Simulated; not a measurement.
Input of the run:

```
crystal:
  lattice:
    - [4.6736728542, 0.0, 0.0]
    - [0.0, 4.6736728542, 0.0]
    - [0.0, 0.0, 19.742247668]
  atoms:
    - { symbol: Mg, position: [0.5, 0.5, 0.0] }
    - { symbol: Cd, position: [0.0, 0.0, 0.835561852] }
    - { symbol: Cd, position: [0.0, 0.0, 0.164438148] }
    - { symbol: Cd, position: [0.5, 0.5, 0.3321952268] }
    - { symbol: Cd, position: [0.0, 0.0, 0.5] }
    - { symbol: Cd, position: [0.5, 0.5, 0.6678047732] }
    - { symbol: Te, position: [0.5, 0.0, 0.0801866321] }
    - { symbol: Te, position: [0.0, 0.5, 0.248327503] }
    - { symbol: Te, position: [0.5, 0.0, 0.416095969] }
    - { symbol: Te, position: [0.0, 0.5, 0.583904031] }
    - { symbol: Te, position: [0.5, 0.0, 0.751672497] }
    - { symbol: Te, position: [0.0, 0.5, 0.9198133679] }
basis:
  ecutwfc: 420
kpoints:
  mp_grid: { grid: [6, 6, 2] }
  band_path:
    path:
      - [[0.0, 0.0, 0.0], [0.0, 0.5, 0.0], [0.5, 0.5, 0.0], [0.0, 0.0, 0.0], [0.0, 0.0, 0.5], [0.0, 0.5, 0.5], [0.5, 0.5, 0.5], [0.0, 0.0, 0.5]]
      - [[0.0, 0.5, 0.0], [0.0, 0.5, 0.5]]
      - [[0.5, 0.5, 0.0], [0.5, 0.5, 0.5]]
    npoints: 10
hamiltonian:
  xc: pbe
scf:
  occupations: { method: gaussian, width: 0.02 }
  n_extra_bands: 30
output:
  forces: true
  stress: true
  eigenvalues: true
  populations: true
  dos: { projected: true, de: 0.02, nscf_kmesh: { grid: [9, 9, 3] } }
  bader: false
  write_density: true
  write_potential: true
  elf: true
  volumetric_format: npy
```

Command:
```bash
dft run input.yaml --threads 1 --pin off --max-ram 2560MiB --backend cpu --events-out ev --progress --plain --runs-dir out
```

Predict the main features of the band structure and density of states. The path is Γ–X–M–Γ–Z–R–A–Z|X–R|M–A.

The material is gapped. The gap along this path is 0.82 eV and direct: both edges lie at Γ. Two bands meet at the valence-band top at Γ: it is doubly degenerate (spin aside). The next level lies only 0.02 eV lower. The top valence band spans 1.7 eV and the lowest conduction band 2.2 eV. The direct gaps are 4.17 eV at M, 2.76 eV at X and 4.45 eV at A.

The structure is an invented one, so it need not be a known or stable phase. Spin-orbit coupling is left out, which matters for Te.

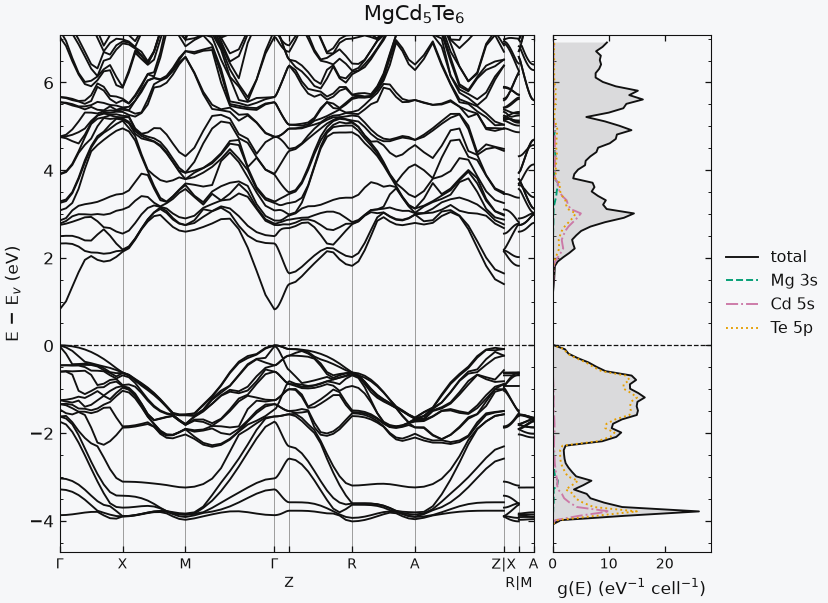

Band structure and density of states. Energies are counted from the top of the valence band. The partial curves are projected on Löwdin-orthogonalised atomic shells; they sum to less than the total at higher energies, where shells without a projector contribute.

Time and hardware: the PBE single point behind this (12 atoms in its input) needed 6.3 min of wall time on one thread of Intel Xeon 6975P-C (Granite Rapids), with a peak memory of 1.9 GiB. The host was shared with other jobs. The program was a development build.
